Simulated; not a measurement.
# Cu_i (void) (0) in a 54-atom cell of GaN (F-43m), part 2 of 2

How does the lattice of GaN (F-43m) respond to Cu_i (void) at charge 0, and which states lie at the filling edge? The model is a cell of 54 host atoms with 1 Cu put in.

Plane-wave PAW DFT, r2SCAN; relaxation and single points of a defect supercell.

So far: The starting structure; Relaxation, r2SCAN.

**2. Relaxation, r2SCAN (continued)**

Level of this step: plane-wave PAW DFT, r2SCAN; relaxation of all atoms of a defect supercell; PAW set soft_1.

Relaxation path:

```tsv
step	energy less that of the first step (eV)	largest force component (eV/Å)
1	0.0000	5.8875
2	-3.6418	2.0056
3	-4.3679	0.0987
4	-4.3713	0.0205
5	-4.3714	0.0053
```

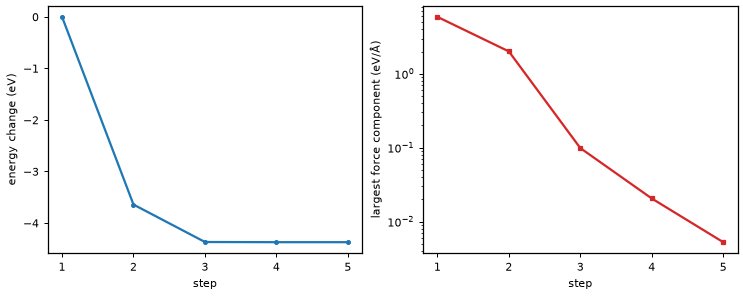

Energy and largest force along the relaxation.

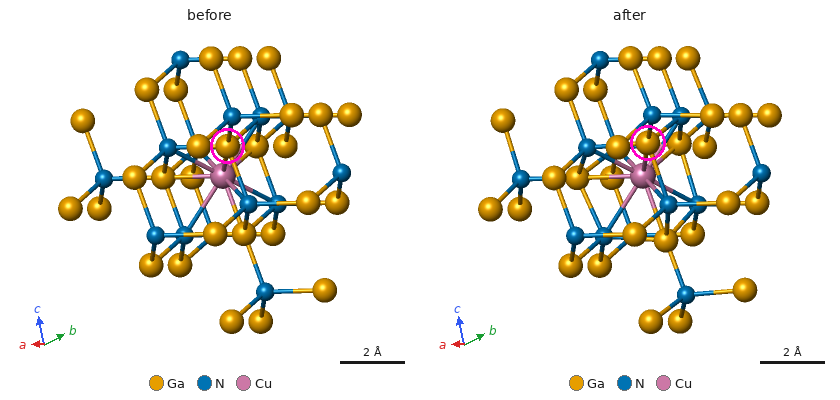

Before and after: the atoms that start within 5 Å of the centre. Ga25, which moves most, is ringed if it is among them.

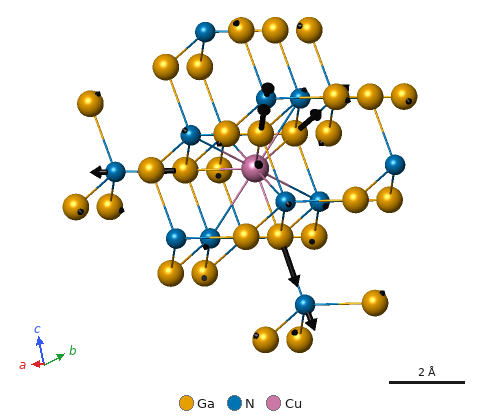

Displacements in the relaxation from the typed sites near the centre, exaggerated, the mean shift taken out; the longest in the cell stands for 0.23 Å.

The atoms that moved most (Å, from the sites as typed, ahead of the random displacement, the mean shift of all atoms taken out):

```tsv
atom	dx	dy	dz	length
Ga25	0.135	0.136	0.132	0.233
Ga29	-0.124	-0.123	0.109	0.206
Ga7	0.105	-0.116	-0.120	0.197
Ga19	-0.115	0.104	-0.118	0.195
N26	0.068	0.068	0.069	0.118
N28	-0.054	-0.054	0.058	0.096
N44	0.054	-0.051	-0.050	0.090
N32	-0.050	0.053	-0.049	0.088
```

The largest force component ends at 0.0053 eV/Å, within the tolerance of 0.02 eV/Å. The energy fell by 4.37 eV, counted from the randomly displaced start.

Neighbours of Cu55 at the end:

```tsv
atom	distance (Å)
Ga25	2.141
Ga29	2.157
Ga7	2.162
Ga19	2.163
N30	2.237
N8	2.251
N20	2.255
N12	2.292
N24	2.296
N2	2.310
```

**3. Levels and charges at this geometry**

This run also reports how far each state near the gap is spread, and the spin density at the nuclei.

Input file q0_M1.point/input.yaml:

```yaml
crystal:
  checkpoint: "../q0_M1.relax.run"
  host: checkpoint
basis:
  ecutwfc: 500
  xc_grid: 2
hamiltonian:
  xc: r2scan
  pseudopotentials: { kind: paw, paw: { folder: soft_1 } }
kpoints:
  mp_grid: { grid: [2, 2, 2], shift: [0.5, 0.5, 0.5] }
magnetization:
  spin_polarized: true
  initial_magnetization: 1
  spin_locking: { lock_magnetization: hard }
scf:
  occupations: { method: fixed }
  max_iter: 80
output:
  forces: true
  eigenvalues: true
  charged_corrections:
    epsilon: 6.0
    static_epsilon: 10.56
    defect_position: [0.25, 0.25, 0.916667]
  eigenstates: { localisation: true }
  populations: true
  efg: {}
  band_densities: [{ bands: [v1, v1] }, { bands: [c1, c1] }]
  write_density: true
  write_potential: true
  volumetric_format: npy
checkpoint:
  read: "../q0_M1.relax.run"
  write: "../q0_M1.point.run"
  compress: false
  write_wavefunctions: false
  write_every: 100000
```

On the command line:

```
$ dft run input.yaml --threads 4 --pin off --max-ram 15073MiB --backend cpu --events-out ev --progress --plain --runs-dir out
```

Numbers of over 12 decimals in the logs are rounded to 6 here.

What it wrote:

```text
[...]
crystal.checkpoint: the structure is that of <dir>, a `relax` run, at its step 5: its result, under r2scan at a charge of 0 e; 55 atoms read, 0 with a starting moment; crystal.structure_sha256 for this input is
[...]
Crystal: 55 atoms, lattice volume = 614.353 Å³
Basis set: ecut = 500 eV, 15593 PW (Γ), exchange–correlation on 144×144×144 points (8 copies of the dense FFT grid, shifted against one another)
Bands: 308, of which v1, the nominal top of the filled ones, is band 253 counted from 1 (252 counted from 0)
Symmetry: 1 space group operations
[...]
k-points: 4 of 8 (time reversal used)
[...]
Stability of the state it starts from, as read at its close in the collinear treatment: not read, because the mixer in use, unlike msr1, does not test its closes by its own steps (another_mixer); its run was given moments
Starting moments: Σ|m| = 1 μB on 55 of 55 sites; this step starts from the density that it was given
[...]
SCF iter   1: F=—  HF=-119385.753275 eV  |F-HF|=—  |Δ(HF+E_count)|=         —  Δρ=9.78e-7 (↑9.78e-7 ↓9.69e-7)  dr2=1.21e-8  dr2_τ=8.86e-11  dr2_m=2.34e-12  M=1.000 μB ∫|m|=1.088 μB  β_m=1.20  ethr=1.05e-11  ⟨swp⟩=3.0  Hψ=6086  notcnv=0
[...]
SCF iter   2: F=-119385.753275 eV  HF=-119385.753275 eV  |F-HF|=1.73e-8  |Δ(HF+E_count)|=   1.63e-8  Δρ=7.79e-7 (↑7.77e-7 ↓7.79e-7)  dr2=7.99e-9  dr2_τ=5.30e-11  dr2_m=9.86e-14  M=1.000 μB ∫|m|=1.088 μB  ethr=2.40e-12  ⟨swp⟩=5.5  Hψ=10635  notcnv=0
SCF 1 converged in 2 iterations: F = -119385.753275 eV  dr2 = 7.99e-9
[...]
this state was not tested for a lower state beside it, because the mixer in use, unlike msr1, does not test its closes by its own steps (another_mixer; see scf.mixing.algorithm and scf.lower_state_search)
SCF converged after 2 iterations
Magnetization: 1.0000 μB (253.0000 up, 252.0000 down)
Absolute magnetization: 1.0484 μB (∫|ρ↑−ρ↓|, with the PAW one-centre terms)
[...]
Per-site moments (μB) at R_I (Å): [(0.00251128, 0.801940), (0.027896, 0.802391), (0.00228748, 0.801969), [... 52 left out ...]
Free energy (F): -119385.753275 eV
[...]
Internal energy: -119385.753275 eV  (E = F + TS)
E sigma→0 (E₀):  -119385.753275 eV
Fermi energy:    13.022278 (↑ 13.487663, ↓ 10.386201) eV
[...]
--- Forces (eV/Å), atoms counted from 1 ---
  atom   1  Ga     0.00128628     0.00224760    -0.00020443
  atom   2  N      0.00066265     0.00125357    -0.00039512
  [... 4 atoms left out ...]
  atom   7  Ga     0.00252184    -0.00103468    -0.00133827
  atom   8  N     -0.00228816     0.00088770    -0.00060552
  [... 10 atoms left out ...]
  atom  19  Ga    -0.00098879     0.00006589    -0.00069999
  atom  20  N      0.00017256    -0.00046358     0.00019060
  [... 3 atoms left out ...]
  atom  24  N      0.00047603     0.00159910     0.00061057
  atom  25  Ga     0.00136812     0.00066343     0.00117307
  [... 3 atoms left out ...]
  atom  29  Ga    -0.00152566    -0.00153640     0.00269271
  atom  30  N     -0.00066820     0.00082435    -0.00174803
  [... 24 atoms left out ...]
  atom  55  Cu    -0.00153207    -0.00516606    -0.00082934
  max |Σ_I F_I| component: 5.04e-3 eV/Å
--- PAW observables at the nuclei: V_zz in 10²¹ V/m², potentials from the cell's mean, atoms counted from 1 ---
  [... 2 lines on atoms farther from the defect left out ...]
  atom   2  N  V_zz =    -0.715474   η = 0.2216   by run symmetry: allowed
            electrostatic potential = -518.268789 V   contact ρ = 1413.705295 e/Å³   contact ρ_s (e/Å³): all electrons +1.012106, valence +0.996742
  [... 8 lines on atoms farther from the defect left out ...]
  atom   7  Ga V_zz =   -12.445522   η = 0.0616   by run symmetry: allowed
[...]
atom   8  N  V_zz =    -0.877765   η = 0.3221   by run symmetry: allowed
[...]
atom  19  Ga V_zz =   -12.398141   η = 0.0575   by run symmetry: allowed
[...]
atom  20  N  V_zz =    -0.873955   η = 0.3335   by run symmetry: allowed
[...]
atom  24  N  V_zz =    -0.729928   η = 0.1794   by run symmetry: allowed
[...]
atom  25  Ga V_zz =   -13.268681   η = 0.0181   by run symmetry: allowed
[...]
atom  29  Ga V_zz =   -12.691530   η = 0.0665   by run symmetry: allowed
[...]
atom  30  N  V_zz =    -0.887702   η = 0.2898   by run symmetry: allowed
[...]
atom  55  Cu V_zz =    +0.493710   η = 0.1401   by run symmetry: allowed
[...]
--- Band table (eV; the first three rows and the last of 8) ---
[...]
[... further k-points left out ...]
--- Löwdin populations: 55 sites ---
  site symbol       q [e]    m [muB]
     0     Ga     12.1811     0.0126
     1      N      5.8152     0.0338
  [... 4 atoms left out ...]
     6     Ga     12.2932     0.0188
     7      N      5.8192     0.0338
  [... 10 atoms left out ...]
    18     Ga     12.2930     0.0187
    19      N      5.8189     0.0338
  [... 3 atoms left out ...]
    23      N      5.8161     0.0338
    24     Ga     12.2969     0.0213
  [... 3 atoms left out ...]
    28     Ga     12.2938     0.0189
    29      N      5.8203     0.0337
  [... 24 atoms left out ...]
    54     Cu     18.0657     0.0202
  spilling = 0.001741 (of n_electrons = 505.000000)
--- Band densities, each state counted as filled ---
  window                                       electrons  max residual (eV)  cut levels
  bands: [v1, v1]                    1.000000 + 1.000000             1.8e-5           0
  bands: [c1, c1]                    1.000000 + 1.000000             2.9e-5           0
```

Run time: 2.7 min. Hardware: 4 threads of Arm Neoverse V1, shared host; peak memory 5 GiB; 9.8 min of CPU time.

From eigenstates.tsv, first k-point; energies on the run's zero. The participation number counts the atoms that a state is spread over, of 55; bands count from 0.

```tsv
spin	band	energy (eV)	occupation	participation	largest share on	share
down	246	9.323	1.00	22.0	Cu55	0.14
down	247	9.325	1.00	22.0	Cu55	0.14
down	248	9.738	1.00	35.0	N4	0.04
down	249	9.739	1.00	35.2	N18	0.04
down	250	10.369	1.00	4.0	Cu55	0.47
down	251	10.371	1.00	4.1	Cu55	0.47
down	252	12.557	0.00	53.4	N2	0.02
down	253	14.256	0.00	47.4	Ga29	0.04
down	254	14.294	0.00	47.3	Ga25	0.04
down	255	14.297	0.00	47.4	Ga29	0.04
down	256	14.388	0.00	45.1	Cu55	0.07
up	247	9.289	1.00	20.9	Cu55	0.15
up	248	9.697	1.00	34.9	N4	0.04
up	249	9.698	1.00	35.0	N18	0.04
up	250	10.329	1.00	4.0	Cu55	0.47
up	251	10.330	1.00	4.0	Cu55	0.47
up	252	12.479	1.00	53.1	N2	0.03
up	253	14.181	0.00	46.7	Ga29	0.04
up	254	14.230	0.00	47.0	Ga25	0.04
up	255	14.233	0.00	47.0	Ga29	0.04
up	256	14.328	0.00	44.4	Cu55	0.07
up	257	14.720	0.00	36.1	Ga29	0.07
```

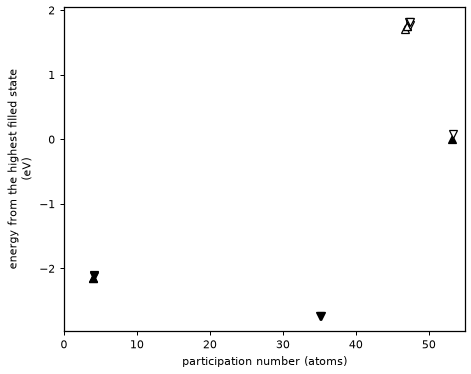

States next to the filling edge at the first k-point: energy against spread. Filled marks are occupied, open marks empty; triangles up and down are the spins.

Löwdin populations of the atoms near the centre, and their excess over far atoms of the same element, which can also hold differences between inequivalent host sites (the log counts sites from 0):

```tsv
atom	distance from the centre (Å)	electrons	excess
Cu55	0.05	18.066	-
Ga19	2.13	12.293	0.129
Ga7	2.15	12.293	0.130
Ga29	2.15	12.294	0.130
Ga25	2.19	12.297	0.133
N20	2.27	5.819	0.009
N24	2.27	5.816	0.006
N2	2.27	5.815	0.006
```

The atoms' spheres hold 0.61 of the 1 μB, none over 0.03 μB.

Isotropic hyperfine couplings from the contact spin densities (Fermi contact term with core polarisation, no dipolar part), the largest:

```tsv
atom	isotope	distance from the centre (Å)	contact spin density (e/Å³)	A (MHz)
Cu55	63Cu	0.05	2.20	387.2
Ga25	69Ga	2.19	1.90	303.0
Ga29	69Ga	2.15	1.72	273.8
Ga7	69Ga	2.15	1.71	272.0
Ga19	69Ga	2.13	1.70	271.2
Ga1	69Ga	3.74	0.789	125.9
Ga11	69Ga	3.74	0.788	125.7
Ga23	69Ga	3.74	0.788	125.7
Ga9	69Ga	3.74	0.740	118.0
Ga21	69Ga	3.73	0.740	118.0
```

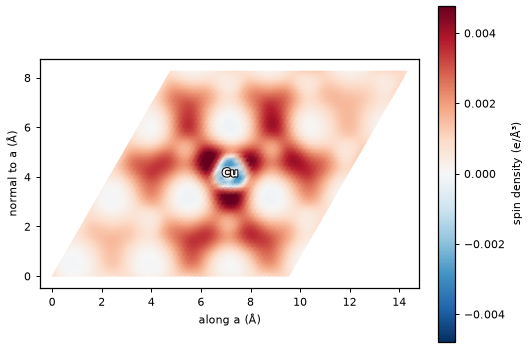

Spin density in the ac plane at fractional y = 0.250, through the centre, with atoms of Cu within 0.45 Å of it.

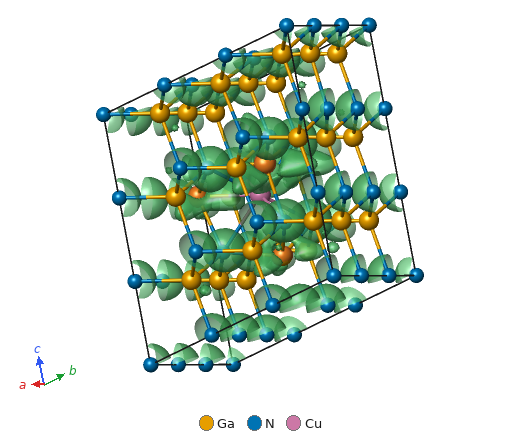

Surfaces of spin density = ±0.0037 e/Å³, which hold about 50 % of the integral of its size. The two colours are the two signs. Bonds to atoms that aren't drawn are left out.

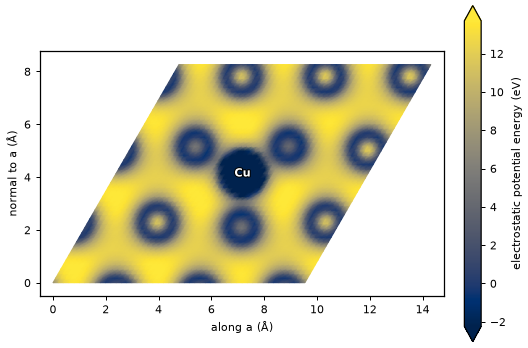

Electrostatic potential energy in the ac plane at fractional y = 0.250, through the centre, with atoms of Cu within 0.45 Å of it. With pseudopotentials it is smooth inside the atoms' cores, unlike the true potential.

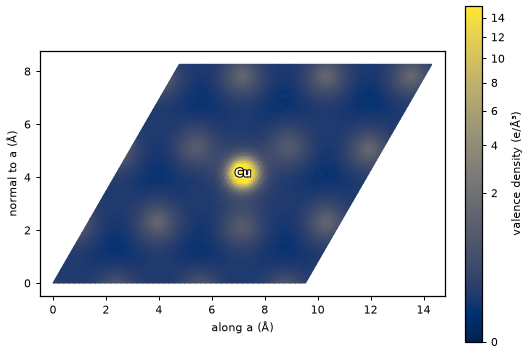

Valence density in the ac plane at fractional y = 0.250, through the centre, with atoms of Cu within 0.45 Å of it. It is the smooth field of the valence electrons, not physical close to the nuclei. The colour scale is stretched toward low values.

From the caveats of place-levels on the r2SCAN run of this state at a 2×2×2 shifted mesh, each cut to its opening words:

- charge 0 (1 μB): a band-filling correction moves a carrier to the host's band edge, which changes its energy by -1.049 eV
- charge 0 (1 μB): its alignment with the host at atomic sites is doubtful: the mean over the far sites moves by -0.1458 eV from their farther parts to their nearer, more than [...]
- charge 0 (1 μB): flagged: stability check not made

**4. What came out**

```json
{
  "charge": "0",
  "total moment": "1.00 μB, locked in the input",
  "energy gained in the first finished relaxation of this state as set up": "4.37 eV, from the start as set up",
  "largest displacement from the places given at the start": "0.23 Å",
  "neighbours of Cu55": "Ga 2.14, Ga 2.16, Ga 2.16, Ga 2.16, N 2.24, N 2.25, N 2.25, N 2.29, N 2.30, N 2.31 Å",
  "states at the filling edge": "highest filled above lowest empty"
}
```

In words: At charge 0 the cell relaxes by 4.37 eV from its start (a figure that depends in part on that start) in its first finished relaxation; after the last one (r2SCAN) atoms stand up to 0.23 Å from the places given at the start. place-levels (r2SCAN) holds charge 0 at 1 μB, and puts (+1/0) at 2.20 eV (with band filling) above the valence top, with a gap of 2.17 eV. The energy fell by 4.371 eV from the randomly displaced start; against the sites as typed, Ga25 ends farthest off, by 0.23 Å, once the mean shift is taken out. Under r2SCAN at a 2×2×2 shifted mesh, the highest filled level lies above the lowest empty one, over k-points or spin channels, which fixed occupations don't describe. Under r2SCAN at a 2×2×2 shifted mesh, the place-levels run that reads this state adds a band-filling term of -1.05 eV, which it does where it finds carriers beyond a band edge of the host. Under r2SCAN the spin or a carrier reads as spread out; as far as it is, those hyperfine couplings shrink as the cell grows and aren't those of a centre alone. What this leaves open: r2SCAN makes the gap too small and tends to spread out bound carriers.

[Logs are printed without paths, hosts, clocks, repeated set-up lines and the standing remarks that a program may print on its own settings, such as how far it seeks lower states.]

[Hosts, paths, dates, database ids (printed as entryN), source tags and the programs' standing remarks are cut or masked in the printed files.]

[A defect's name tells the site on which it was built; relaxed atoms can leave that site.]

[For some hosts the program warned that the k-mesh of the response run may be too coarse for force constants and the static dielectric constant; such warnings are not shown here.]
